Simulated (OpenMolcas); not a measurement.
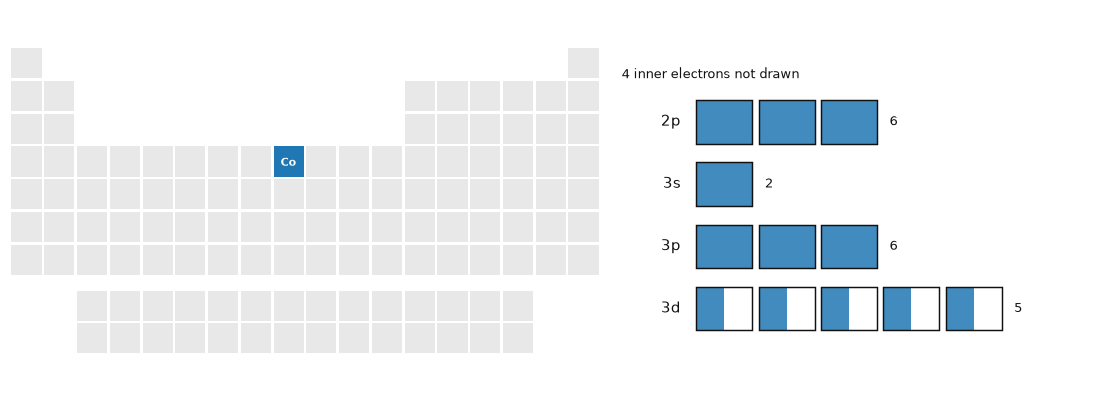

Left, the place of cobalt in the periodic table; right, the outer shells of the leading configuration of the lowest level: a box for each of the 2l + 1 orbitals, shaded by the share of the shell that is filled, with the electron count at the right.

## Run report: Co⁴⁺, multiconfigurational calculation (part 1 of 2)

System: Co⁴⁺, among 5 point charges of −2 e at 1.76 Å, square pyramid (C4v), axial distortion 1.19, whose field is part of the energies.
Method: state-averaged CASSCF, active space 5 electrons in the shell 3d, basis ANO-RCC-VTZP, DKH2 scalar Hamiltonian, spin-orbit coupling by RASSI with atomic mean-field integrals (OpenMolcas).

## The input
```
&GATEWAY
Coord
1

Co 0.0 0.0 0.0
Basis=ANO-RCC-VTZP
Group=NoSym
NoMove
AngMom=0.0 0.0 0.0
AMFI
XField
5 Angstrom 0
1.760000 0.000000 0.000000 -2.000000
0.000000 1.760000 0.000000 -2.000000
-1.760000 0.000000 0.000000 -2.000000
0.000000 -1.760000 0.000000 -2.000000
0.000000 0.000000 2.094400 -2.000000
&SEWARD
&RASSCF
FileOrb=start.orb
Symmetry=1
Spin=6
nActEl=5 0 0
Inactive=9
Ras2=5
CIRoot=1 1 1
SDav=1
CIMx=300
Iter=120 100
PrWF=0.3
OrbListing=Nothing
MaxOrb=0
LevShft=1.5
>>> COPY $Project.JobIph JOB001
&RASSCF
FileOrb=start.orb
Symmetry=1
Spin=4
nActEl=5 0 0
Inactive=9
Ras2=5
CIRoot=24 24 1
SDav=24
CIMx=300
Iter=120 100
PrWF=0.3
OrbListing=Nothing
MaxOrb=0
LevShft=1.5
>>> COPY $Project.JobIph JOB002
&RASSCF
FileOrb=start.orb
Symmetry=1
Spin=2
nActEl=5 0 0
Inactive=9
Ras2=5
CIRoot=75 75 1
SDav=75
CIMx=300
Iter=120 100
PrWF=0.3
OrbListing=Nothing
MaxOrb=0
LevShft=1.5
>>> COPY $Project.JobIph JOB003
&RASSI
NrOfJobIphs=3 1 24 75
1
1 2 3 4 5 6 7 8 9 10 11 12 13 14 15 16 17 18 19 20 21 22 23 24
1 2 3 4 5 6 7 8 9 10 11 12 13 14 15 16 17 18 19 20 21 22 23 24 25 26 27
28 29 30 31 32 33 34 35 36 37 38 39 40 41 42 43 44 45 46 47 48 49 50 51
52 53 54 55 56 57 58 59 60 61 62 63 64 65 66 67 68 69 70 71 72 73 74 75
IphNames
JOB001
JOB002
JOB003
EJob
SpinOrbit
DIPRint=1.0
SOCoupling=1000.0
Subsets=2
Property=9
'ANGMOM' 1 'ANGMOM' 2 'ANGMOM' 3 'MLTPL  1' 1 'MLTPL  1' 2 'MLTPL  1' 3
'AMFI' 1 'AMFI' 2 'AMFI' 3
SOProperty=3
'ANGMOM' 1 'ANGMOM' 2 'ANGMOM' 3
```

The file start.orb holds starting orbitals from an earlier step. A driver script formed the levels outside the program, from RASSI's spin-orbit matrix and the active-space energies, averaged over the components of each term or state.

Command:
```bash
OMP_NUM_THREADS=1 MOLCAS_MEM=1689 MOLCAS_PROJECT=a pymolcas a.inp > a.log  # once for each step of the input, in one work folder
```

## Output (extracts)
```
--- SEWARD ---
Basis set label: CO.ANO-RCC...6S5P3D2F1G.

      Electronic valence basis set:
      ------------------
      Associated Effective Charge  27.000000 au
      Associated Actual Charge     27.000000 au
      Nuclear Model: Point charge

      Shell  nPrim  nBasis  Cartesian Spherical Contaminant
         s      21       6        X
         p      15       5        X
         d      10       3                 X
         f       6       2                 X
         g       4       1                 X
                  Relativistic Douglas-Kroll-Hess integrals:
                    - DKH order of Hamiltonian: 2
                    - DKH order of Properties : 0
                  Atomic mean-field integrals
--- RASSCF ---
Wave function specifications:
      -----------------------------

      Number of closed shell electrons          18
      Number of electrons in active shells       5
      Max number of holes in RAS1 space          0
      Max nr of electrons in RAS3 space          0
      Number of inactive orbitals                9
      Number of active orbitals                  5
      Number of secondary orbitals              45
      Spin quantum number                      2.5
      State symmetry                             1
Orbital specifications:
      -----------------------

      Symmetry species                           1
                                                 a
      Frozen orbitals                            0
      Inactive orbitals                          9
      Active orbitals                            5
      RAS1 orbitals                              0
      RAS2 orbitals                              5
      RAS3 orbitals                              0
      Secondary orbitals                        45
      Deleted orbitals                           0
      Number of basis functions                 59
      Number of CSFs                             1
      Number of root(s) required                 1
      Iter CI   SX   CI       RASSCF       Energy    max ROT     max BLB   max BLB  Level Ln srch  Step   QN
          iter iter root      energy       change     param      element    value   shift minimum  type update
 Nr of preliminary CI iterations:   1
      Total energies have been shifted. Add                -1000.00 au
        1   1   10    1  -398.92196396    0.00E+00  -1.90E-01*   7  21 1 -7.35E-01*  0.77   0.00    SX    NO
        2   1   11    1  -399.66785668   -7.46E-01*  2.40E-02    9  23 1  2.35E-01*  1.17   0.00    SX    NO
        3   1   10    1  -399.69628454   -2.84E-02* -1.18E-02    9  23 1  4.32E-02*  1.16   0.00    SX    NO
        4   1    9    1  -399.69908750   -2.80E-03* -3.47E-03    9  23 1  1.84E-02*  1.17   0.00    SX    NO
        5   1    9    1  -399.69944107   -3.54E-04* -2.07E-03    9  23 1  5.65E-03*  1.17   1.60    LS   YES
        6   1    9    1  -399.69949954   -5.85E-05* -6.74E-04    9  26 1  2.56E-03*  1.17   1.01    QN   YES
        7   1    8    1  -399.69950638   -6.84E-06* -4.49E-04   12  29 1 -7.06E-04*  1.17   1.67    LS   YES
        8   1    7    1  -399.69950768   -1.30E-06* -2.33E-04    8  25 1 -7.54E-04*  1.17   1.00    QN   YES
        9   1    7    1  -399.69950828   -5.98E-07* -7.30E-05    9  26 1 -2.16E-04*  1.17   1.17    QN   YES
       10   1    6    1  -399.69950833   -4.80E-08*  2.05E-05    9  20 1  3.96E-05   1.17   1.24    QN   YES
       11   1    5    1  -399.69950833   -3.56E-09   2.57E-06    7  13 1 -6.82E-06   1.17   1.11    QN   YES
      Convergence after 11 iterations
       12   1    5    1  -399.69950833   -1.57E-10   2.57E-06    9  26 1  3.14E-06   1.17   1.11    QN   YES
      Natural orbitals and occupation numbers for root  1
      sym 1:   1.000000   1.000000   1.000000   1.000000   1.000000
::    RASSCF root number  1 Total energy:  -1399.69950833
--- RASSCF ---
Wave function specifications:
      -----------------------------

      Number of closed shell electrons          18
      Number of electrons in active shells       5
      Max number of holes in RAS1 space          0
      Max nr of electrons in RAS3 space          0
      Number of inactive orbitals                9
      Number of active orbitals                  5
      Number of secondary orbitals              45
      Spin quantum number                      1.5
      State symmetry                             1
Orbital specifications:
      -----------------------

      Symmetry species                           1
                                                 a
      Frozen orbitals                            0
      Inactive orbitals                          9
      Active orbitals                            5
      RAS1 orbitals                              0
      RAS2 orbitals                              5
      RAS3 orbitals                              0
      Secondary orbitals                        45
      Deleted orbitals                           0
      Number of basis functions                 59
      Number of CSFs                            24
      Number of root(s) required                24
      Iter CI   SX   CI       RASSCF       Energy    max ROT     max BLB   max BLB  Level Ln srch  Step   QN
          iter iter root      energy       change     param      element    value   shift minimum  type update
 Nr of preliminary CI iterations:   1
      Total energies have been shifted. Add                -1000.00 au
        1   1   10    0  -399.45369329    0.00E+00  -8.54E-03   14  31 1 -2.63E-02*  1.16   0.00    SX    NO
        2   1    9    0  -399.45512355   -1.43E-03* -1.30E-03    7  23 1 -1.44E-02*  1.14   0.00    SX    NO
        3   1    8    0  -399.45524189   -1.18E-04* -6.78E-04    7  23 1 -3.33E-03*  1.14   0.00    SX    NO
        4   1    8    0  -399.45525670   -1.48E-05* -3.21E-04    7  23 1 -1.37E-03*  1.13   0.00    SX    NO
        5   1    7    0  -399.45525893   -2.23E-06* -2.23E-04    7  23 1 -4.57E-04*  1.13   1.70    LS   YES
        6   1    7    0  -399.45525938   -4.52E-07* -9.06E-05    7  23 1  1.76E-04*  1.13   1.00    QN   YES
        7   1    6    0  -399.45525944   -5.90E-08* -8.27E-05   12  15 1 -7.65E-05   1.13   1.91    LS   YES
        8   1    5    0  -399.45525946   -1.74E-08* -9.90E-06    7  26 1  6.60E-05   1.13   1.00    QN   YES
        9   1    4    0  -399.45525946   -2.50E-09  -2.39E-06    7  26 1  8.73E-06   1.13   1.06    QN   YES
      Convergence after  9 iterations
       10   1    4    0  -399.45525946   -1.64E-10  -2.39E-06   14  31 1 -2.47E-06   1.13   1.06    QN   YES
      Natural orbitals and occupation numbers for root  1
      sym 1:   1.023952   1.535985   0.934837   1.042048   0.463178
      Natural orbitals and occupation numbers for root  2
      sym 1:   0.934837   1.042048   0.463178   1.535985   1.023952
      Natural orbitals and occupation numbers for root  3
      sym 1:   1.000000   1.000000   1.382909   1.000000   0.617091
::    RASSCF root number  1 Total energy:  -1399.51773926
::    RASSCF root number  2 Total energy:  -1399.51773926
::    RASSCF root number  3 Total energy:  -1399.51516325
::    RASSCF root number  4 Total energy:  -1399.51120411
::    RASSCF root number  5 Total energy:  -1399.51103657
::    RASSCF root number  6 Total energy:  -1399.51005991
::    RASSCF root number  7 Total energy:  -1399.51005991
::    RASSCF root number  8 Total energy:  -1399.50792230
::    RASSCF root number  9 Total energy:  -1399.50462987
::    RASSCF root number 10 Total energy:  -1399.49059287
::    RASSCF root number 11 Total energy:  -1399.49059287
::    RASSCF root number 12 Total energy:  -1399.47210342
::    RASSCF root number 13 Total energy:  -1399.46900684
::    RASSCF root number 14 Total energy:  -1399.46813535
::    RASSCF root number 15 Total energy:  -1399.45783434
::    RASSCF root number 16 Total energy:  -1399.45086022
::    RASSCF root number 17 Total energy:  -1399.45086022
::    RASSCF root number 18 Total energy:  -1399.37751127
::    RASSCF root number 19 Total energy:  -1399.37245590
::    RASSCF root number 20 Total energy:  -1399.37245590
::    RASSCF root number 21 Total energy:  -1399.36879639
::    RASSCF root number 22 Total energy:  -1399.36181718
::    RASSCF root number 23 Total energy:  -1399.36181718
::    RASSCF root number 24 Total energy:  -1399.35583269
--- RASSCF ---
Wave function specifications:
      -----------------------------

      Number of closed shell electrons          18
      Number of electrons in active shells       5
      Max number of holes in RAS1 space          0
      Max nr of electrons in RAS3 space          0
      Number of inactive orbitals                9
      Number of active orbitals                  5
      Number of secondary orbitals              45
      Spin quantum number                      0.5
      State symmetry                             1
Orbital specifications:
      -----------------------

      Symmetry species                           1
                                                 a
      Frozen orbitals                            0
      Inactive orbitals                          9
      Active orbitals                            5
      RAS1 orbitals                              0
      RAS2 orbitals                              5
      RAS3 orbitals                              0
      Secondary orbitals                        45
      Deleted orbitals                           0
      Number of basis functions                 59
      Number of CSFs                            75
      Number of root(s) required                75
      Iter CI   SX   CI       RASSCF       Energy    max ROT     max BLB   max BLB  Level Ln srch  Step   QN
          iter iter root      energy       change     param      element    value   shift minimum  type update
 Nr of preliminary CI iterations:   1
      Total energies have been shifted. Add                -1000.00 au
        1   1    9    0  -399.30965153    0.00E+00  -5.02E-03   10  27 1 -1.51E-02*  1.12   0.00    SX    NO
        2   1    9    0  -399.31016955   -5.18E-04*  7.04E-04    7  23 1 -8.85E-03*  1.11   0.00    SX    NO
        3   1    8    0  -399.31021158   -4.20E-05* -3.65E-04    7  23 1 -1.92E-03*  1.11   0.00    SX    NO
        4   1    7    0  -399.31021677   -5.19E-06* -1.88E-04    7  23 1 -8.12E-04*  1.11   0.00    SX    NO
        5   1    7    0  -399.31021757   -8.02E-07* -1.36E-04    7  23 1 -2.65E-04*  1.11   1.72    LS   YES
        6   1    6    0  -399.31021775   -1.71E-07* -5.55E-05    7  23 1  1.31E-04*  1.11   1.00    QN   YES
        7   1    6    0  -399.31021777   -2.72E-08* -5.65E-05   12  15 1 -4.53E-05   1.11   1.90    QN   YES
        8   1    4    0  -399.31021778   -9.21E-09  -1.53E-06    7  20 1 -5.29E-06   1.11   1.00    QN   YES
      Convergence after  8 iterations
        9   1    4    0  -399.31021778   -6.73E-11  -1.53E-06    7  26 1  2.07E-06   1.11   1.00    QN   YES
      Natural orbitals and occupation numbers for root  1
      sym 1:   1.401415   1.401415   0.658722   1.078141   0.460306
      Natural orbitals and occupation numbers for root  2
      sym 1:   0.876874   1.427893   1.143714   1.073425   0.478095
      Natural orbitals and occupation numbers for root  3
      sym 1:   1.427893   1.073425   0.876874   1.143714   0.478095
::    RASSCF root number  1 Total energy:  -1399.43483768
::    RASSCF root number  2 Total energy:  -1399.43363348
::    RASSCF root number  3 Total energy:  -1399.43363348
::    RASSCF root number  4 Total energy:  -1399.43111069
::    RASSCF root number  5 Total energy:  -1399.43083115
::    RASSCF root number  6 Total energy:  -1399.42956516
::    RASSCF root number  7 Total energy:  -1399.42940183
::    RASSCF root number  8 Total energy:  -1399.42940183
::    RASSCF root number  9 Total energy:  -1399.42741127
::    RASSCF root number 10 Total energy:  -1399.42738168
::    RASSCF root number 11 Total energy:  -1399.42697887
::    RASSCF root number 12 Total energy:  -1399.42689087
::    RASSCF root number 13 Total energy:  -1399.42689087
::    RASSCF root number 14 Total energy:  -1399.40573275
::    RASSCF root number 15 Total energy:  -1399.40042501
::    RASSCF root number 16 Total energy:  -1399.40042501
::    RASSCF root number 17 Total energy:  -1399.39435931
::    RASSCF root number 18 Total energy:  -1399.39342825
::    RASSCF root number 19 Total energy:  -1399.39335047
::    RASSCF root number 20 Total energy:  -1399.39122909
::    RASSCF root number 21 Total energy:  -1399.39122909
::    RASSCF root number 22 Total energy:  -1399.38861988
::    RASSCF root number 23 Total energy:  -1399.38861988
::    RASSCF root number 24 Total energy:  -1399.38489536
::    RASSCF root number 25 Total energy:  -1399.37932686
::    RASSCF root number 26 Total energy:  -1399.37868238
::    RASSCF root number 27 Total energy:  -1399.37798304
::    RASSCF root number 28 Total energy:  -1399.37773285
::    RASSCF root number 29 Total energy:  -1399.37773285
::    RASSCF root number 30 Total energy:  -1399.37631028
```

(Continued in part 2.) Outcome of the run: converged.

Cost: the OpenMolcas run behind this took 2.1 min on one thread of Arm Neoverse V1. The host was shared with other jobs.
